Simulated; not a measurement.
# Run report: Fe3C, single-point calculation

- system: Fe3C (8 atoms in the cell)
- method: DFT PBE, scalar-relativistic, plane waves, PAW, spin-polarised

The structure derives from a Materials Project entry. Figures and captions count atoms from 1; the log counts them from 0 in places.

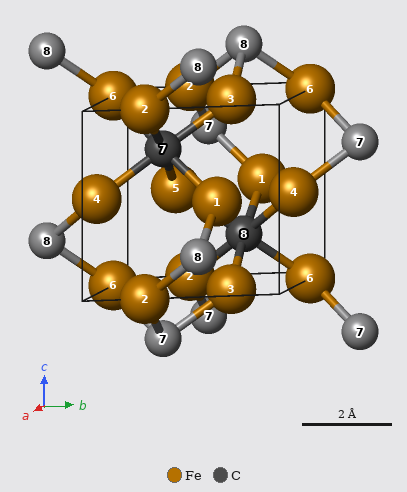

Figure 1. The structure (ball-and-stick view of the cell of the calculation, seen slightly off an axis; neighbours outside the cell are drawn fainter; atoms are numbered from 1 in the order of the input). An atom can appear more than once, as a periodic image.

Key numbers:

| quantity | value |
| --- | --- |
| outcome | converged |
| space group (tolerance 0.01 Å) | P6₃22 (182) |
| electrons treated | 104 |
| free energy | −27384.4191 eV |
| Fermi energy | 17.601 eV |
| gap on the k-point mesh | none (metallic) |
| net moment of the cell | 11.84 μB |
| integrated absolute moment | 12.89 μB |
| largest force (length of the vector) | 0.314 eV/Å |
| hardware | 2 threads of Arm Neoverse N1, 98 GiB of memory available, shared host |
| wall time | 90 s (CPU time 2.9 min) |
| peak memory | 0.65 GiB |

Remarks:

Notes on the run: the state was not tested for a lower one.

Input:
```yaml
crystal:
  lattice:
    - [4.6619346717, 0.0, 0.0]
    - [-2.3309673359, 4.0373538565, 0.0]
    - [0.0, 0.0, 4.31826627]
  atoms:
    - { symbol: Fe, position: [0.0, 0.68382525, 0.5], spin: 1.9 }
    - { symbol: Fe, position: [0.0, 0.31617475, 0.0], spin: 1.9 }
    - { symbol: Fe, position: [0.68382525, 0.68382525, 0.0], spin: 1.9 }
    - { symbol: Fe, position: [0.68382525, 0.0, 0.5], spin: 1.9 }
    - { symbol: Fe, position: [0.31617475, 0.31617475, 0.5], spin: 1.9 }
    - { symbol: Fe, position: [0.31617475, 0.0, 0.0], spin: 1.9 }
    - { symbol: C, position: [0.66666667, 0.33333333, 0.75], spin: -0.13 }
    - { symbol: C, position: [0.33333333, 0.66666667, 0.25], spin: -0.13 }
magnetization:
  spin_polarized: true
basis:
  ecutwfc: 420
  fft_grid_basis: typed
kpoints:
  mp_grid: { grid: [9, 9, 8] }
hamiltonian:
  xc: pbe
  pseudopotentials: { kind: paw }
scf:
  occupations: { method: gaussian, width: 0.05 }
  n_extra_bands: 15
output:
  forces: true
  stress: false
  eigenvalues: true
  bader: false
  write_density: false
  volumetric_format: npy
  populations: true
  band_densities:
    - { e_range: [-0.25, 0.25] }
    - { e_range: [-1.2, 0.0] }
    - { e_range: [0.0, 1.2] }
    - { e_range: [-7.65, -5.08] }
    - { e_range: [-5.08, -2.54] }
    - { e_range: [-13.52, -11.29] }
  dos:
    e_range: [-30, 8]
    de: 0.02
    method: { smearing: { sigma: 0.03, scheme: gaussian } }
    projected: { site_lists: { C: [C], Fe: [Fe] } }
checkpoint:
  read: start.run
  write: ck
  compress: false
  write_wavefunctions: false
  write_every: 100000
```

Command:
```bash
dft run input.yaml --threads 2 --pin off --max-ram 4096MiB --backend cpu --events-out ev --progress --plain --runs-dir out
```

The program's output:
```
Warning: the band count 67 (scf.n_extra_bands) hosts the net moment |M| = 11.1400 μB (N_el = 104) but caps the reachable moment at 2·n_bands − N_el = 30.0000 μB, below the 70 bands that the automatic rule leaves for it — a moment growing past the seed, or the majority channel's smearing tail, pins there with fewer empty majority states than that count leaves; raise or omit scf.n_extra_bands unless the cap is intended
Warning: checkpoint.read: spin seed differs: saved 7ac965b18ba7…, current a70dfb0e3e82…; the loaded state replaces the seed-built initial guess (but the starting_ns of a DFT+U solve that opens without the state's occupation matrices), so the run may converge into the producing seed's basin, or, where the symmetry group that follows from this deck's starting moments and starting_ns does not hold the saved magnetisation, lose that magnetisation at its first build. Where atoms have moved since the state was saved, this difference can also decide whether moments are moved with them. A self-consistent run of this deck without the state starts from its starting moments and, under a DFT+U term, its starting_ns
scf.n_extra_bands = 15 over 52 filled bands (N_el = 104.0): the run solves 67 bands
Engine: dft, aarch64-unknown-linux-gnu
Pseudopotentials: kind: paw
Pseudopotential: Fe, paw, valence charge 16, recommended cutoff 420 eV (normal), Fe.paw
Pseudopotential: C, paw, valence charge 4, recommended cutoff 420 eV (normal), C.paw
Functional definition: PBE
  parameter kappa = 0.804
  parameter beta = 0.06672455060314922
  exchange = pbe_x(kappa = kappa, mu = beta*pi^2/3)
  correlation = pbe_c(beta = beta)
Crystal: 8 atoms, lattice volume = 81.278 Å³
Basis set: ecut = 420 eV, 1605 PW (Γ), exchange–correlation on 64×64×60 points (8 copies of the dense FFT grid, shifted against one another)
Bands: 67, of which v1, the nominal top of the filled ones, is band 52 counted from 1 (51 counted from 0)
Symmetry: 12 space group operations
Space group: P6322 (ITA 182), of the structure as read, at distance tolerance 4.3e-5 Å
Magnetic group: BNS 182.179 (UNI 1409), of the structure as read, at distance tolerance 4.3e-5 Å
k-points: 60 of 648 (time reversal used)
Non-local potential: Fe, projectors of the file, l = 0: 3, l = 1: 2, l = 2: 3, l = 3: 1
Non-local potential: C, projectors of the file, l = 0: 2, l = 1: 2, l = 2: 1
PAW form: soft (Blöchl's): semilocal exchange-correlation on the pseudo side does not see the compensation charge
PAW one-centre angular grid: Fe, 590 points (default); XC on 64 Gauss nodes
PAW one-centre angular grid: C, 110 points (default); XC on 64 Gauss nodes
Initial density: read from a saved state, or passed on in memory by an earlier SCF of this step, an earlier step, the calling program or the single point that the run made first
Stability of the state it starts from, as read at its close in the collinear treatment: not read negative (Ritz values of 1 − χ₀K, real part plus size of imaginary part, from 1.0 to 1.2, by its mixing steps under the symmetry group of the SCF that read it); its run was given moments
Starting moments: Σ|m| = 11.66 μB on 8 of 8 sites; this step starts from the density that it was given
Initial wavefunctions: pseudopotential atomic-orbital guess
Functional: x = pbe(κ = 0.804, μ = 0.2195149727645171), c = pbe(β = 0.06672455060314922)
iter 1 solved again at ethr=3.82e-8 eV; its pass at ethr=3.10e-3 eV (dr2=3.97e-5 eV) is discarded
SCF iter   1: F=—  HF=-27384.419073 eV  |F-HF|=—  |Δ(HF+E_count)|=         —  Δρ=6.39e-6 (↑4.20e-6 ↓6.39e-6)  dr2=8.65e-8  dr2_m=1.85e-9  M=11.839 μB ∫|m|=12.892 μB  β_m=0.30  ethr=3.82e-8  ⟨swp⟩=3.1  Hψ=47544  notcnv=0
preconditioner: auto → Kerker (q_TF=auto, 2.843 Å⁻¹)  [metal: Δε(μ)=0.002 eV  Ē_g=6.378 eV  σ=0.050 eV  W_gap=0.02  n_scr=26 (ndim 8)  ℏωp=30.8 eV  f_vac=0.000  D(μ)=8.02/eV (n_scr^D=94)]
spin=Collinear: Kerker preconditioning applied to the charge; magnetization (m = ρ↑ − ρ↓) channel mixes plain (no charge-response kernel on spin).
SCF iter   2: F=-27384.419073 eV  HF=-27384.419073 eV  |F-HF|=1.31e-8  |Δ(HF+E_count)|=   1.47e-8  Δρ=2.92e-6 (↑1.72e-6 ↓2.92e-6)  dr2=1.69e-8  dr2_m=1.21e-9  M=11.839 μB ∫|m|=12.892 μB  ethr=8.31e-11  ⟨swp⟩=6.2  Hψ=30322  notcnv=0
SCF 1 converged in 2 iterations: F = -27384.419073 eV  dr2 = 1.69e-8
  greatest PAW one-centre occupation: 1.001 electrons in one spin orbital (limit 2), on the Fe atom at site 5 (counted from 0), in its partial waves of l = 1
NSCF: frozen V_eff on 34 k-points
SCF converged after 2 iterations
Magnetization: 11.8391 μB (57.9196 up, 46.0804 down)
Absolute magnetization: 12.8926 μB (∫|ρ↑−ρ↓|, with the PAW one-centre terms)
Spin contamination: 0.1938 ħ² per cell (⟨S²⟩ above its minimum at these occupations)
Per-site moments (μB) at R_I (Å): [(1.904324575150067, 0.7946400228745807), (1.9043245751500666, 0.7946400228745807), (1.9043245751500673, 0.7946400228745806), (1.9043245751500657, 0.7946400228745806), (1.9043245751500666, 0.7946400228745806), (1.904324575150067, 0.7946400228745807), (-0.12589807006182294, 0.7946400228745806), (-0.12589807006182333, 0.7946400228745806)]
Free energy (F): -27384.419073 eV
Harris-Foulkes:  -27384.419073 eV  (|F-HF|=1.31e-8)
Internal energy: -27384.409050 eV  (E = F + TS)
E sigma→0 (E₀):  -27384.414061 eV
Entropy (-TS):   -0.010023 eV (-1.253 meV/atom)
Fermi energy:    17.601019 eV
--- Per-component energies (eV) ---
  E_band       = -1328.286722
  E_kinetic    = 2283.636990
  E_local      = -13221.288167  (includes V_loc(G=0)·N_el)
  E_nonlocal   = 1359.139280
  E_hartree    = 5539.121922
  E_xc         = -804.952116
  E_vxc        = -1032.148103  (∫ρ·V_xc dr)
  E_paw        = -8390.278974  (= ΣΔE_a)
  E_vpaw       = -1795.885746  (= ΣTr[D̂ρ^β])
  E_aug_tail   = 0.004843  (compensation charges beyond the density's cutoff)
  E_ewald      = -14149.792828
  E_smearing   = -0.010023  (= −TS)
  E_closure    = -0.000000  (closes the sum)
  Σ components = -27384.419073   (vs F -27384.419073, Δ=0.00e0)
--- Forces (eV/Å), atoms counted from 1 ---
  atom   1  Fe     0.15701592    -0.27195955    -0.00000000
  atom   2  Fe    -0.15701592     0.27195955    -0.00000000
  atom   3  Fe    -0.15701592    -0.27195955     0.00000000
  atom   4  Fe    -0.31403184    -0.00000000     0.00000000
  atom   5  Fe     0.15701592     0.27195955     0.00000000
  atom   6  Fe     0.31403184     0.00000000     0.00000000
  atom   7  C     -0.00000000     0.00000000     0.00000000
  atom   8  C      0.00000000    -0.00000000     0.00000000
  max |Σ_I F_I| component: 8.15e-17 eV/Å
--- Band table (eV; the first three rows and the last of 120) ---
  k-point 0 ↑: bands = ["-70.7330", "-70.6934", "-70.6897", "-70.6897", "-70.6822", "-70.6822", "-36.9592", "-36.8634", "-36.8634", "-36.8400", "-36.8400", "-36.8324", "-36.7923", "-36.7764", "-36.7597", "-36.7275", "-36.7275", "-36.7035", "-36.7035", "-36.6570", "-36.6570", "-36.6228", "-36.6228", "-36.6107", "4.1207", "6.2762", "10.7663", "11.6696", "11.6696", "11.9991", "11.9991", "12.2687", "12.8604", "13.5247", "13.8994", "13.8994", "14.0317", "14.4624", "14.4624", "14.9294", "15.0099", "15.0253", "15.0253", "15.1927", "15.1927", "15.5581", "15.5595", "15.5595", "15.8512", "15.8512", "16.2586", "16.2586", "16.3798", "16.4559", "16.7272", "16.7272", "17.7244", "17.7244", "18.8861", "19.1466", "19.5032", "19.5032", "19.7897", "20.4424", "24.3177", "24.3177", "24.6388"]
  k-point 1 ↑: bands = ["-70.7315", "-70.6949", "-70.6896", "-70.6892", "-70.6827", "-70.6823", "-36.9514", "-36.8896", "-36.8670", "-36.8360", "-36.8298", "-36.8169", "-36.7970", "-36.7728", "-36.7613", "-36.7516", "-36.7256", "-36.7019", "-36.6829", "-36.6557", "-36.6545", "-36.6244", "-36.6220", "-36.6186", "4.2025", "6.2008", "10.7832", "11.4321", "11.7394", "11.9242", "12.0879", "12.2209", "13.0212", "13.5620", "13.8428", "14.0617", "14.0872", "14.4177", "14.5158", "14.9011", "14.9587", "14.9719", "14.9939", "15.0459", "15.2384", "15.3872", "15.6368", "15.6645", "15.8556", "16.0166", "16.2057", "16.3061", "16.3294", "16.3475", "16.6983", "16.7294", "17.5800", "17.9054", "18.9321", "19.0572", "19.1377", "19.8414", "20.3241", "20.3645", "23.4501", "24.6427", "24.8456"]
  k-point 2 ↑: bands = ["-70.7272", "-70.6992", "-70.6889", "-70.6883", "-70.6836", "-70.6830", "-36.9298", "-36.9102", "-36.8925", "-36.8230", "-36.8137", "-36.8106", "-36.8031", "-36.7731", "-36.7680", "-36.7548", "-36.7433", "-36.6811", "-36.6686", "-36.6493", "-36.6491", "-36.6404", "-36.6270", "-36.6216", "4.4371", "5.9790", "10.8430", "11.2577", "11.4922", "11.7647", "12.1413", "12.3617", "13.2876", "13.6511", "13.9080", "14.2493", "14.2834", "14.4160", "14.5027", "14.8286", "14.8492", "14.8499", "14.9259", "14.9465", "15.1238", "15.1800", "15.8311", "15.8606", "16.0144", "16.0440", "16.1259", "16.1855", "16.2200", "16.3374", "16.6480", "16.6816", "17.4027", "18.2619", "18.6959", "18.9414", "19.4723", "20.1584", "20.1771", "20.9893", "22.4636", "24.1490", "24.4391"]
  k-point 59 ↓: bands = ["-68.3073", "-68.3073", "-68.2975", "-68.2975", "-68.2965", "-68.2965", "-34.7776", "-34.7776", "-34.6610", "-34.6610", "-34.6399", "-34.6399", "-34.4227", "-34.4227", "-34.3397", "-34.3397", "-34.2975", "-34.2975", "-34.2548", "-34.2548", "-34.1964", "-34.1964", "-34.1725", "-34.1725", "5.4350", "5.4350", "11.3315", "11.3315", "11.7211", "11.7211", "12.9517", "12.9517", "14.8316", "14.8316", "15.0560", "15.0560", "15.7603", "15.7603", "15.8708", "15.8708", "16.0423", "16.0423", "17.3351", "17.3351", "17.3732", "17.3732", "17.7115", "17.7115", "18.2458", "18.2458", "18.3298", "18.3298", "18.4782", "18.4782", "18.8088", "18.8088", "18.9182", "18.9182", "19.1376", "19.1376", "21.6476", "21.6476", "22.7579", "22.7579", "23.9312", "23.9312", "26.0404"]
--- Löwdin populations: 8 sites ---
  site symbol       q [e]    m [muB]
     0     Fe     15.5743     2.0690
     1     Fe     15.5743     2.0690
     2     Fe     15.5743     2.0690
     3     Fe     15.5743     2.0690
     4     Fe     15.5743     2.0690
     5     Fe     15.5743     2.0690
     6      C      4.7558    -0.1865
     7      C      4.7558    -0.1865
  spilling = 0.010026 (of n_electrons = 104.000000)
--- Band densities, each state counted as filled ---
  window                                       electrons  max residual (eV)  cut levels
  e_range: [-0.25, 0.25]             1.058642 + 1.938272             4.7e-4           0
  e_range: [-1.2, 0]                 5.924383 + 4.870370             4.7e-6           0
  e_range: [0, 1.2]                  1.725309 + 8.114198             4.8e-4           0
  e_range: [-7.65, -5.08]            5.367284 + 3.905864             4.5e-6           0
  e_range: [-5.08, -2.54]           11.390432 + 4.481481             4.7e-6           0
  e_range: [-13.52, -11.29]          2.000000 + 2.000000             3.7e-6           0
```

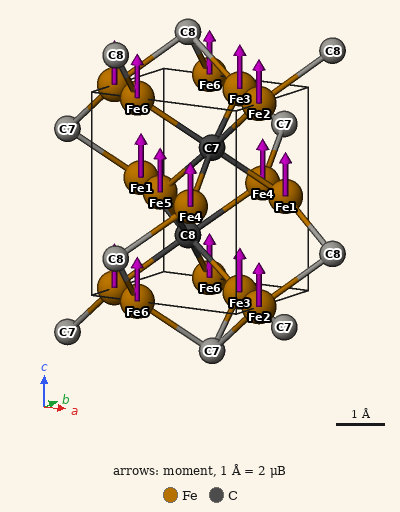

Figure 2. Magnetic moments of the sites as pink arrows (ball-and-stick view of the cell of the calculation, seen slightly off an axis; neighbours outside the cell are drawn fainter; atoms are numbered from 1 in the order of the input); small moments hardly show. The run is collinear, so the axis drawn is arbitrary. Site moments: all 6 Fe atoms (1.90 μB); C7, C8 (−0.13 μB). They are counted near the atoms and needn't add up to the moment of the cell.

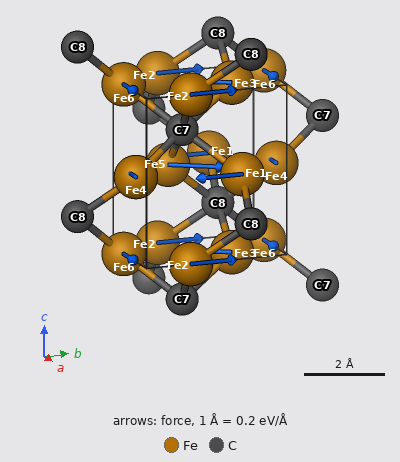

Figure 3. Forces on the atoms as blue arrows (ball-and-stick view of the cell of the calculation, seen slightly off an axis; bonded neighbours outside the cell are drawn too; atoms are numbered from 1 in the order of the input). The largest act on all 6 Fe atoms (0.31 eV/Å). The geometry is not a stationary point of this energy.

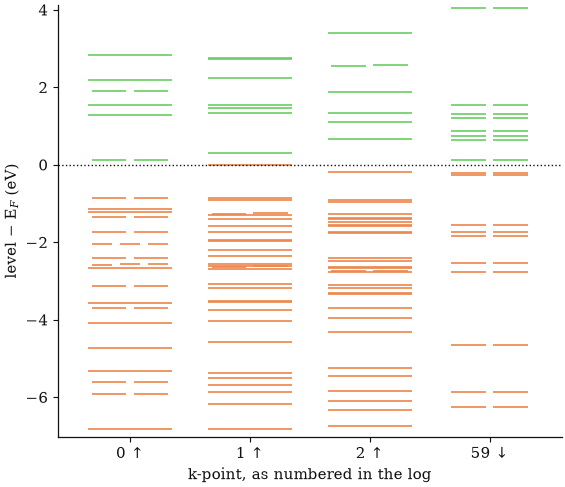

Figure 4. Kohn–Sham levels near the Fermi level (dotted) at the few k-points that the log prints; levels within 0.02 eV of each other stand side by side. The system is metallic on the full mesh.
